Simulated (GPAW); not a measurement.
# HfTa: what the settings do to the optical spectrum

Aim: to see which settings the spectrum of HfTa depends on, and what each costs.

Main program and level: GPAW 26.7.0; DFT, PBE, plane-wave PAW (GPAW data sets), scalar-relativistic, RPA, optical limit.

## 1. Starting point

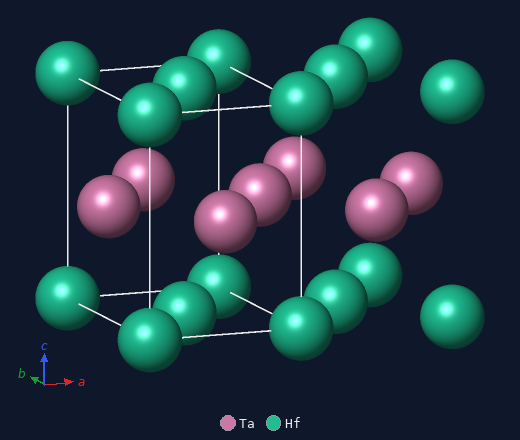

The starting structure, seen slightly off an axis (tantalum pink, hafnium teal). 2×1×1 cells are drawn. This picture shows the conventional cell, with its axes. Some periodic images of atoms are drawn too.

## 2. Ground state

The self-consistent density comes first; it also tells whether there is a gap, which decides the occupations and the need for a Drude term.

This step: DFT, PBE, plane-wave PAW (GPAW data sets), scalar-relativistic, ground state (GPAW 26.7.0).

Input file gs.py:

```python
from ase import Atoms
from ase.dft.bandgap import bandgap
from gpaw import GPAW, PW, FermiDirac

atoms = Atoms(['Ta', 'Hf'],
              cell=[[1.71274700, -2.39960100, 0.00000000],
                    [1.71274700, 2.39960100, 0.00000000],
                    [0.00000000, 0.00000000, 4.84755500]],
              scaled_positions=[[0.50000000, 0.50000000, 0.50000000],
                                [0.00000000, 0.00000000, 0.00000000]],
              pbc=[True, True, True])
atoms.calc = GPAW(mode=PW(450), xc='PBE', kpts={'size': (8, 8, 5), 'gamma': True},
                  occupations=FermiDirac(0.05), maxiter=150, txt='gs.txt')
print('energy (eV)', atoms.get_potential_energy())
print('Fermi level (eV)', atoms.calc.get_fermi_level())
print('valence electrons', atoms.calc.get_number_of_electrons())
print('gap (eV)', bandgap(atoms.calc, output=None)[0])
print('direct gap (eV)', bandgap(atoms.calc, direct=True, output=None)[0])
atoms.calc.write('gs.gpw')
```

Run with:

```
$ OMP_NUM_THREADS=1 python gs.py
```

Numbers of over 12 decimals in the logs are rounded to 6 here.

What it wrote:

```text
__  _  _
 | _ |_)|_||  |
 |__||  | ||/\| - 26.7.0

Versions:
  Python: 3.12.14
  ASE:    3.29.0
  Numpy:  2.5.5
  Scipy:  1.18.1
  Libxc:  7.0.0

Input parameters:
  mode=PW(ecut=450.000000),
  kpts=MonkhorstPack(size=(8, 8, 5), gamma=True),
  maxiter=150,
  occupations=Occupations(name='fermi-dirac', width=0.05, fixmagmom=False),
  xc=XC(name='PBE')

Diagonalizing LCAO Hamiltonian
Converting LCAO to pw mode

[...]
|          0 |       -56.389 |     2.000 |
|        ... |               |           |
|          3 |       -22.842 |     2.000 |
|          4 |       -22.666 |     2.000 |
[...]
|         17 |        15.492 |     0.000 |
|         18 |        16.285 |     0.000 |

No gap
No difference between direct/indirect transitions

--- standard output ---
energy (eV) -17.049474
Fermi level (eV) 10.753851
valence electrons 25.0
gap (eV) 0.0
direct gap (eV) 0.0
[key lines of the parts left out:]
Converged in 9 steps
Free energy:     -17.064376
dipole moment: (-12.426454, 0.000000, -17.585178)  # |e|*Ang
```

Run time: 14 s. Hardware: 1 thread of Arm Neoverse V2, shared host; peak memory 0.16 GiB.

Numbers from this step:

- energy: -17.05 eV
- Fermi energy: 10.75 eV
- electrons: 25

There are states at the Fermi level within the smearing, so the occupations stay smeared and the carriers get a Drude term.

## 3. Bands for the response

The response needs many more empty bands than the density does.

This step: DFT, PBE, plane-wave PAW (GPAW data sets), scalar-relativistic, bands at fixed density (GPAW 26.7.0).

Input file nscf.py:

```python
from ase.dft.bandgap import bandgap
from gpaw import GPAW, FermiDirac

calc = GPAW('gs.gpw').fixed_density(kpts={'size': (16, 16, 10), 'gamma': True}, nbands=41, convergence={'bands': 35},
                                    occupations=FermiDirac(0.05), txt='nscf.txt')
print('gap (eV)', bandgap(calc, output=None)[0])
print('direct gap (eV)', bandgap(calc, direct=True, output=None)[0])
print('top band over the Fermi level (eV)', min(calc.get_eigenvalues(kpt=k)[34] for k in range(len(calc.get_ibz_k_points()))) - calc.get_fermi_level())
calc.write('full.gpw', mode='all')
```

Run with:

```
$ OMP_NUM_THREADS=1 python nscf.py
```

What it wrote:

```text
Diagonalizing LCAO Hamiltonian
Converting LCAO to pw mode
convergence criteria:
- Maximum integral of absolute [eigenst]ate change: 4e-08 eV^2 / valence electron
maximum number of iterations: 150

SCF iterations
|iter     |      energy | eigst |  dens |
|iter:   1||             | +3.10 |       |
|iter:   2||             | +1.56 |       |
|iter:   3||             | +0.58 |       |
[...]
|iter:  11||             | -5.98 |       |
|iter:  12||             | -6.74 |       |
|iter:  13||             | -7.43c|       |
SCF steps: 13
  __  _  _
 | _ |_)|_||  |
 |__||  | ||/\| - 26.7.0

Versions:
  Python: 3.12.14
  ASE:    3.29.0
  Numpy:  2.5.5
  Scipy:  1.18.1
  Libxc:  7.0.0

Input parameters:
  mode=PW(ecut=450.000000),
  convergence={'bands': 35},
  gpts=array([15, 15, 24]),
  kpts=MonkhorstPack(size=(16, 16, 10), gamma=True),
  maxiter=150,
  nbands=41,
  occupations=Occupations(name='fermi-dirac', width=0.05, fixmagmom=False),
  parallel={},
  xc=XC(name='PBE')

--- standard output ---
gap (eV) 0.0
direct gap (eV) 0.0
top band over the Fermi level (eV) 27.093020
```

The job ended after 4.3 min (1 thread; peak memory 0.48 GiB).

## 4. Dielectric function, RPA

Transitions between filled and empty bands, summed over the zone, give the optical response, so mesh, band count and broadening shape it.

The induced potential is part of this response.

This step: DFT, PBE, plane-wave PAW (GPAW data sets), scalar-relativistic, RPA, optical limit (GPAW 26.7.0).

Input file df.py:

```python
from gpaw.response.df import DielectricFunction

df = DielectricFunction('full.gpw', frequencies={'type': 'nonlinear', 'domega0': 0.03, 'omega2': 8},
                        ecut=30,
                        eta=0.1,
                        nbands=35,
                        rate=0.05,
                        txt='df.txt')
for direction in ['x', 'y', 'z']:
    df.get_dielectric_function(xc='RPA', direction=direction, filename=f'df_{direction}.csv')
```

Run with:

```
$ OMP_NUM_THREADS=1 python df.py
```

What it wrote:

```text
Using integrator: PointIntegrator
NonLinearFrequencyDescriptor(from 0.000 to 100.485 eV, 541 points)
Nonperiodic BCs:  [False False False]
Using integrator: PointIntegrator
NonLinearFrequencyDescriptor(from 0.000 to 100.485 eV, 541 points)
Nonperiodic BCs:  [False False False]
Using integrator: PointIntegrator

Calculating chi0 body with:
    Ground state adapter containing:
    Number of spins: 1
    Number of kpoints: 2560
    Number of irreducible kpoints: 438
    Number of completely occupied states: 10
    Number of partially occupied states: 14

[...]
Integral kind: spectral function wings

Calculating drude chi0 with:
    Number of frequency points:541
    Plasma frequency decay rate: 0.05 eV

    Ground state adapter containing:
    Number of spins: 1
    Number of kpoints: 2560
    Number of irreducible kpoints: 438
    Number of completely occupied states: 10
    Number of partially occupied states: 14

Symmetries of q_c:
    Direct symmetries (Uq -> q): 8
    Indirect symmetries (TUq -> q): 0
In total 8 allowed symmetries.

438 groups of equivalent kpoints. 82.890625% reduction.

Integral kind: intraband
Plasma frequency:
[[6.73-0.j 0.  +0.j 0.  +0.j]
 [0.  +0.j 6.88+0.j 0.  +0.j]
 [0.  +0.j 0.  +0.j 6.09-0.j]]
```

Run time: 37 s. Hardware: 1 thread; peak memory 0.28 GiB.

Read-outs, printed or worked out from the files:

* centre of weight of the strongest loss peak in the window: 19.17 eV

Sum at mesh points, not converged in k. The Im ε by photon energy; read off at these points:

```tsv
photon energy (eV)	E ∥ x	E ∥ y	E ∥ z
1.0	20.1	25.1	28.6
2.0	6.02	6.95	6.44
3.0	10.0	10.6	10.2
3.7	12.3	13.1	10.9
4.0	11.4	11.3	9.71
4.8	14.5	10.9	10.7
5.0	13.3	10.8	13.0
5.1	12.7	11.4	14.3
6.0	8.03	8.95	8.89
7.0	4.40	3.58	3.76
8.0	4.02	3.80	3.95
9.0	3.59	3.57	4.04
10.0	3.03	2.82	2.90
11.0	2.12	2.34	2.42
12.0	1.82	1.81	1.81
13.0	1.62	1.70	1.61
14.0	1.75	1.79	1.60
15.0	0.861	0.840	0.875
16.0	0.633	0.571	0.579
17.0	0.330	0.311	0.328
18.0	0.250	0.255	0.256
19.0	0.242	0.255	0.266
20.0	0.170	0.167	0.181
21.0	0.129	0.128	0.140
22.0	0.112	0.108	0.132
23.0	0.0943	0.0943	0.116
24.0	0.0769	0.0706	0.0935
25.0	0.0523	0.0490	0.0703
26.0	0.0479	0.0443	0.0679
```

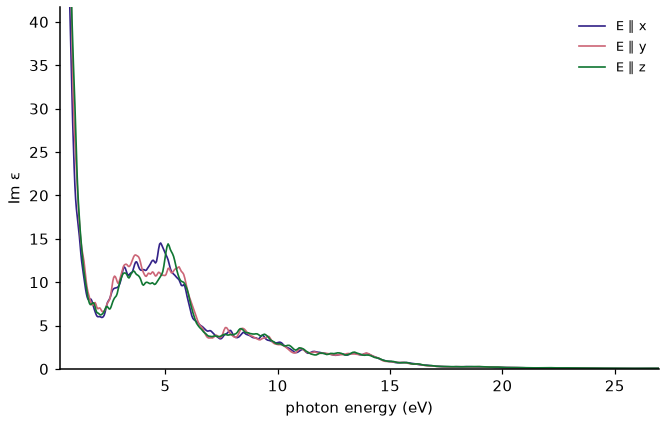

Im ε against photon energy.

## 5. Local-field cutoff, 20 eV

Local fields come from the short-wavelength part of the response; the cutoff sets how many plane waves describe it.

Input file df.py:

```python
from gpaw.response.df import DielectricFunction

df = DielectricFunction('full.gpw', frequencies={'type': 'nonlinear', 'domega0': 0.03, 'omega2': 8},
                        ecut=20,
                        eta=0.1,
                        nbands=35,
                        rate=0.05,
                        txt='df.txt')
for direction in ['z']:
    df.get_dielectric_function(xc='RPA', direction=direction, filename=f'df_{direction}.csv')
```

Run with:

```
$ OMP_NUM_THREADS=1 python df.py
```

What it wrote:

```text
Using integrator: PointIntegrator
NonLinearFrequencyDescriptor(from 0.000 to 100.485 eV, 541 points)
Nonperiodic BCs:  [False False False]
Using integrator: PointIntegrator
NonLinearFrequencyDescriptor(from 0.000 to 100.485 eV, 541 points)
Nonperiodic BCs:  [False False False]
Using integrator: PointIntegrator

Calculating chi0 body with:
    Ground state adapter containing:
    Number of spins: 1
    Number of kpoints: 2560
    Number of irreducible kpoints: 438
    Number of completely occupied states: 10
    Number of partially occupied states: 14

[...]
Integral kind: spectral function wings

Calculating drude chi0 with:
    Number of frequency points:541
    Plasma frequency decay rate: 0.05 eV

    Ground state adapter containing:
    Number of spins: 1
    Number of kpoints: 2560
    Number of irreducible kpoints: 438
    Number of completely occupied states: 10
    Number of partially occupied states: 14

Symmetries of q_c:
    Direct symmetries (Uq -> q): 8
    Indirect symmetries (TUq -> q): 0
In total 8 allowed symmetries.

438 groups of equivalent kpoints. 82.890625% reduction.

Integral kind: intraband
Plasma frequency:
[[6.73-0.j 0.  +0.j 0.  +0.j]
 [0.  +0.j 6.88+0.j 0.  +0.j]
 [0.  +0.j 0.  +0.j 6.09-0.j]]
```

The job ended after 37 s (1 thread; peak memory 0.28 GiB).

This step gave:

* centre of weight of the main loss peak, E along z: 18.25 eV

The local-field cutoff is low, so local fields may not be converged.

The runs together. Im ε against photon energy; read off at these points:

```tsv
photon energy (eV)	base run	local-field cutoff, 20 eV
1.0	28.6	28.6
2.0	6.44	6.42
3.0	10.2	10.2
3.6	11.3	11.3
4.0	9.71	9.72
5.0	13.0	13.0
5.1	14.3	14.2
6.0	8.89	8.81
7.0	3.76	3.72
8.0	3.95	3.87
9.0	4.04	3.95
10.0	2.90	2.82
11.0	2.42	2.33
12.0	1.81	1.76
13.0	1.61	1.63
14.0	1.60	1.67
15.0	0.875	0.897
16.0	0.579	0.574
17.0	0.328	0.314
18.0	0.256	0.238
19.0	0.266	0.252
20.0	0.181	0.198
21.0	0.140	0.160
22.0	0.132	0.167
23.0	0.116	0.171
24.0	0.0935	0.153
25.0	0.0703	0.122
26.0	0.0679	0.128
```

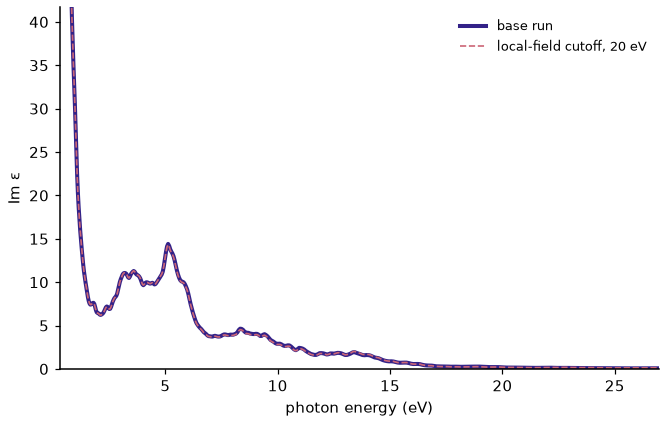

Im ε, plotted against photon energy.

## 6. Carrier damping, 0.4 eV

The Drude term's damping is changed.

Input file df.py:

```python
from gpaw.response.df import DielectricFunction

df = DielectricFunction('full.gpw', frequencies={'type': 'nonlinear', 'domega0': 0.03, 'omega2': 8},
                        ecut=30,
                        eta=0.1,
                        nbands=35,
                        rate=0.4,
                        txt='df.txt')
for direction in ['x']:
    df.get_dielectric_function(xc='RPA', direction=direction, filename=f'df_{direction}.csv')
```

Run with:

```
$ OMP_NUM_THREADS=1 python df.py
```

What it wrote:

```text
Using integrator: PointIntegrator
NonLinearFrequencyDescriptor(from 0.000 to 100.485 eV, 541 points)
Nonperiodic BCs:  [False False False]
Using integrator: PointIntegrator
NonLinearFrequencyDescriptor(from 0.000 to 100.485 eV, 541 points)
Nonperiodic BCs:  [False False False]
Using integrator: PointIntegrator

Calculating chi0 body with:
    Ground state adapter containing:
    Number of spins: 1
    Number of kpoints: 2560
    Number of irreducible kpoints: 438
    Number of completely occupied states: 10
    Number of partially occupied states: 14

[...]
Integral kind: spectral function wings

Calculating drude chi0 with:
    Number of frequency points:541
    Plasma frequency decay rate: 0.4 eV

    Ground state adapter containing:
    Number of spins: 1
    Number of kpoints: 2560
    Number of irreducible kpoints: 438
    Number of completely occupied states: 10
    Number of partially occupied states: 14

Symmetries of q_c:
    Direct symmetries (Uq -> q): 8
    Indirect symmetries (TUq -> q): 0
In total 8 allowed symmetries.

438 groups of equivalent kpoints. 82.890625% reduction.

Integral kind: intraband
Plasma frequency:
[[6.73-0.j 0.  +0.j 0.  +0.j]
 [0.  +0.j 6.88+0.j 0.  +0.j]
 [0.  +0.j 0.  +0.j 6.09-0.j]]
```

Elapsed: 37 s, on 1 thread; peak memory 0.29 GiB.

Read-outs, printed or worked out from the files:

* centre of weight of the strongest loss peak in the window: 19.18 eV

The runs together. Table of Im ε by photon energy; read off at these points:

```tsv
photon energy (eV)	base run	carrier damping, 0.4 eV
2.5	7.97	9.89
5.0	13.3	13.6
7.5	3.51	3.59
10.0	3.03	3.06
12.5	1.60	1.61
15.0	0.861	0.870
17.5	0.261	0.266
20.0	0.170	0.174
22.5	0.105	0.107
25.0	0.0523	0.0544
```

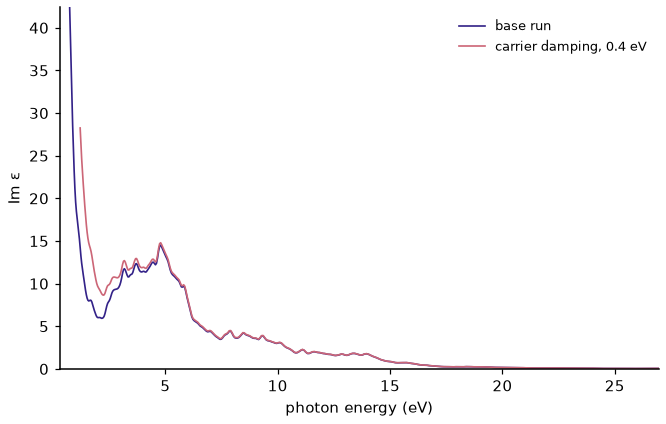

Im ε against photon energy.

The centre of weight of the strongest loss peak stays at 19.2 eV, at about the same cost with the bands' step included (this step alone took 37 s, against 37 s). The two runs hold different numbers of directions, so their times don't compare closely.

## 7. Fewer bands

Transitions reach only as high as the empty bands summed, and the bands left out also lower the static response.

df.py, as its differences from that of step 6:

```diff
@@ -5,4 +5,4 @@
                         eta=0.1,
-                        nbands=35,
-                        rate=0.4,
+                        nbands=20,
+                        rate=0.05,
                         txt='df.txt')
```

Run with:

```
$ OMP_NUM_THREADS=1 python df.py
```

What it wrote:

```text
Using integrator: PointIntegrator
NonLinearFrequencyDescriptor(from 0.000 to 77.231 eV, 516 points)
Nonperiodic BCs:  [False False False]
Using integrator: PointIntegrator
NonLinearFrequencyDescriptor(from 0.000 to 77.231 eV, 516 points)
Nonperiodic BCs:  [False False False]
Using integrator: PointIntegrator

Calculating chi0 body with:
    Ground state adapter containing:
    Number of spins: 1
    Number of kpoints: 2560
    Number of irreducible kpoints: 438
    Number of completely occupied states: 10
    Number of partially occupied states: 14

[...]
Integral kind: spectral function wings

Calculating drude chi0 with:
    Number of frequency points:516
    Plasma frequency decay rate: 0.05 eV

    Ground state adapter containing:
    Number of spins: 1
    Number of kpoints: 2560
    Number of irreducible kpoints: 438
    Number of completely occupied states: 10
    Number of partially occupied states: 14

Symmetries of q_c:
    Direct symmetries (Uq -> q): 8
    Indirect symmetries (TUq -> q): 0
In total 8 allowed symmetries.

438 groups of equivalent kpoints. 82.890625% reduction.

Integral kind: intraband
Plasma frequency:
[[6.73-0.j 0.  +0.j 0.  +0.j]
 [0.  +0.j 6.88+0.j 0.  +0.j]
 [0.  +0.j 0.  +0.j 6.09-0.j]]
```

Elapsed: 22 s, on 1 thread; peak memory 0.28 GiB.

The runs together. Im ε against photon energy; read off at these points:

```tsv
photon energy (eV)	base run	fewer bands
2.5	7.97	7.96
5.0	13.3	13.3
7.5	3.51	3.49
10.0	3.03	2.02
12.5	1.60	-
15.0	0.861	-
17.5	0.261	-
20.0	0.170	-
22.5	0.105	-
25.0	0.0523	-
```

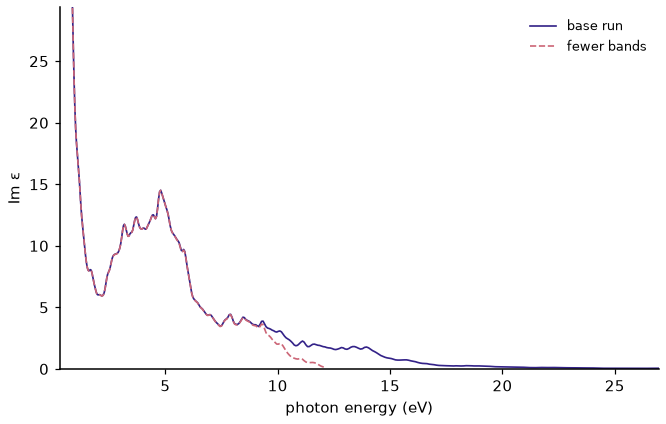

Im ε against photon energy.

## 8. Coarser mesh, 8×8×4

A change of the response mesh tests the sum over the zone.

This step: DFT, PBE, plane-wave PAW (GPAW data sets), scalar-relativistic, bands at fixed density (GPAW 26.7.0).

nscf.py, as its differences from that of step 3:

```diff
@@ -3,3 +3,3 @@
 
-calc = GPAW('gs.gpw').fixed_density(kpts={'size': (16, 16, 10), 'gamma': True}, nbands=41, convergence={'bands': 35},
+calc = GPAW('gs.gpw').fixed_density(kpts={'size': (8, 8, 4), 'gamma': True}, nbands=41, convergence={'bands': 35},
                                     occupations=FermiDirac(0.05), txt='nscf.txt')
```

Run with:

```
$ OMP_NUM_THREADS=1 python nscf.py
```

What it wrote:

```text
Diagonalizing LCAO Hamiltonian
Converting LCAO to pw mode
convergence criteria:
- Maximum integral of absolute [eigenst]ate change: 4e-08 eV^2 / valence electron
maximum number of iterations: 150

SCF iterations
|iter     |      energy | eigst |  dens |
|iter:   1||             | +3.10 |       |
|iter:   2||             | +1.56 |       |
|iter:   3||             | +0.59 |       |
[...]
|iter:  12||             | -6.57 |       |
|iter:  13||             | -7.21 |       |
|iter:  14||             | -7.93c|       |
SCF steps: 14
  __  _  _
 | _ |_)|_||  |
 |__||  | ||/\| - 26.7.0

Versions:
  Python: 3.12.14
  ASE:    3.29.0
  Numpy:  2.5.5
  Scipy:  1.18.1
  Libxc:  7.0.0

Input parameters:
  mode=PW(ecut=450.000000),
  convergence={'bands': 35},
  gpts=array([15, 15, 24]),
  kpts=MonkhorstPack(size=(8, 8, 4), gamma=True),
  maxiter=150,
  nbands=41,
  occupations=Occupations(name='fermi-dirac', width=0.05, fixmagmom=False),
  parallel={},
  xc=XC(name='PBE')

--- standard output ---
gap (eV) 0.0
direct gap (eV) 0.0
top band over the Fermi level (eV) 27.093020
```

It took 39 s on 1 thread; peak memory 0.19 GiB.

## 9. Dielectric function on the coarser mesh, 8×8×4

This step: DFT, PBE, plane-wave PAW (GPAW data sets), scalar-relativistic, RPA, optical limit (GPAW 26.7.0).

df.py, as its differences from that of step 7:

```diff
@@ -5,3 +5,3 @@
                         eta=0.1,
-                        nbands=20,
+                        nbands=35,
                         rate=0.05,
```

Run with:

```
$ OMP_NUM_THREADS=1 python df.py
```

What it wrote:

```text
Using integrator: PointIntegrator
NonLinearFrequencyDescriptor(from 0.000 to 99.342 eV, 540 points)
Nonperiodic BCs:  [False False False]
Using integrator: PointIntegrator
NonLinearFrequencyDescriptor(from 0.000 to 99.342 eV, 540 points)
Nonperiodic BCs:  [False False False]
Using integrator: PointIntegrator

Calculating chi0 body with:
    Ground state adapter containing:
    Number of spins: 1
    Number of kpoints: 256
    Number of irreducible kpoints: 63
    Number of completely occupied states: 10
    Number of partially occupied states: 14

[...]
Integral kind: spectral function wings

Calculating drude chi0 with:
    Number of frequency points:540
    Plasma frequency decay rate: 0.05 eV

    Ground state adapter containing:
    Number of spins: 1
    Number of kpoints: 256
    Number of irreducible kpoints: 63
    Number of completely occupied states: 10
    Number of partially occupied states: 14

Symmetries of q_c:
    Direct symmetries (Uq -> q): 8
    Indirect symmetries (TUq -> q): 0
In total 8 allowed symmetries.

63 groups of equivalent kpoints. 75.390625% reduction.

Integral kind: intraband
Plasma frequency:
[[6.98+0.j 0.  +0.j 0.  +0.j]
 [0.  +0.j 5.49-0.j 0.  +0.j]
 [0.  +0.j 0.  +0.j 6.83+0.j]]
```

The job ended after 6.8 s (1 thread; peak memory 0.25 GiB).

The sum runs over mesh points 0.32 Å⁻¹ apart with no interpolation, so peaks are partly noise of the mesh, and the Drude plasma energy, a sum over the Fermi surface, isn't converged.

The Im ε has structure finer than the step of the table below, so its rows give means over 2 eV, whole bins alone (the curve runs from 0.305 to 26.9 eV). Peaks (eV: height): base run 4.8: 14.5; dielectric function on the coarser mesh, 8×8×4 1.8: 8.90, 3.4: 15.5, 4.4: 14.9, 4.9: 12.6, 8.6: 5.22, 9.3: 5.16.

The runs together. Table of Im ε by photon energy; means over each step:

```tsv
photon energy (eV)	base run	dielectric function on the coarser mesh, 8×8×4
2	9.16	8.46
4	12.0	12.1
6	8.03	8.33
8	3.90	3.62
10	2.91	2.84
12	1.83	1.87
14	1.47	1.53
16	0.598	0.550
18	0.259	0.258
20	0.179	0.181
22	0.108	0.103
24	0.0716	0.0705
```

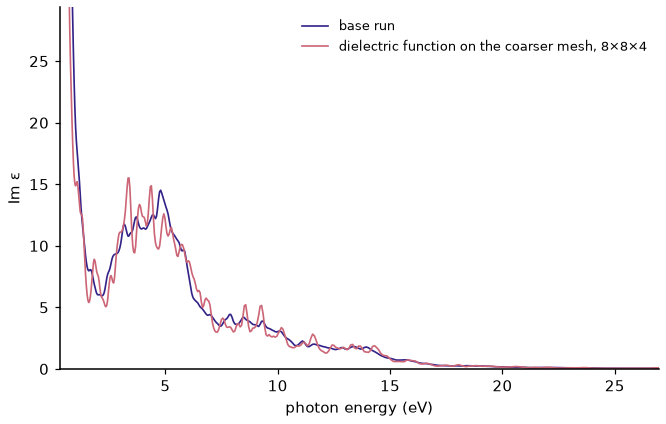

Im ε against photon energy.

The centre of weight of the strongest loss peak stays at 19.2 eV, in 16 % of the base run's time with the bands' step included (this step alone took 6.8 s, against 37 s). The two runs hold different numbers of directions, so their times don't compare closely.

## 10. Results

- centre of weight of the strongest loss peak in the window, first axis: 19.2 eV

What this shows: The centre of weight of the loss peak changes by under 1 % in “dielectric function on the coarser mesh, 8×8×4” and “carrier damping, 0.4 eV”. The carriers' damping of 0.05 eV is typed, not computed; it shapes the response at the lowest energies. Spin-orbit coupling is left out although heavy atoms are present. The curves end at 27 eV, about where the summed bands run out. In this version of GPAW the matrix elements of the optical limit are incomplete, which can lower ε − 1 by up to a tenth where first-row anions or d states rule, and shift it by more in d metals. GPAW's carrier term has the form −ωp²/(ω + i·rate)², which damps like twice the rate and fails at low energy, so the curves leave the lowest energies out. In the base run the sum runs over mesh points 0.14 Å⁻¹ apart with no interpolation, so peaks are partly noise of the mesh, and the Drude plasma energy, a sum over the Fermi surface, isn't converged.

[Machine, clock and banner lines and Python warnings are left out of the logs.]

[Logs are printed without paths, hosts, clocks, repeated set-up lines and the standing remarks that a program may print on its own settings, such as how far it seeks lower states.]

[Hosts, paths, dates, database ids (printed as entryN), source tags and the programs' standing remarks are cut or masked in the printed files.]
